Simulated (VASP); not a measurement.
# Where the states of Al₂Cu lie

Al₂Cu in the cubic space group Fm3̄m, a = 5.725 Å. Calculated in VASP with the r²SCAN functional (10 × 10 × 10 k-points). The cell was relaxed with r²SCAN. Zero is the Fermi level.

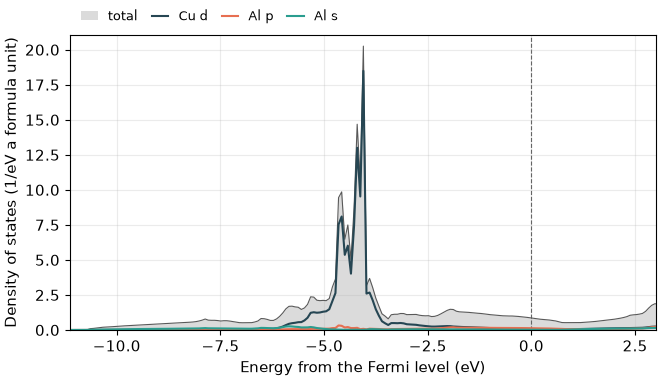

At the Fermi level there are 0.86 states per eV and formula unit. From about −10.6 eV up to zero the filled states follow one another without a break and hold 17 electrons a formula unit; taken together they are mostly Cu d (about 55 %). The curves by orbital and the shares of the total count only what lies inside spheres round the atoms; the rest lies between them. The structure is taken as given: this run doesn't tell whether it is the form that the compound takes at room conditions.

Cost of the run (VASP, SCF and DOS, r2SCAN, Al2Cu, 3 atoms, k-mesh 10×10×10, cutoff 400 eV): 36 s of wall time on 2 MPI ranks of Intel Xeon 6975P-C (Granite Rapids), shared host.
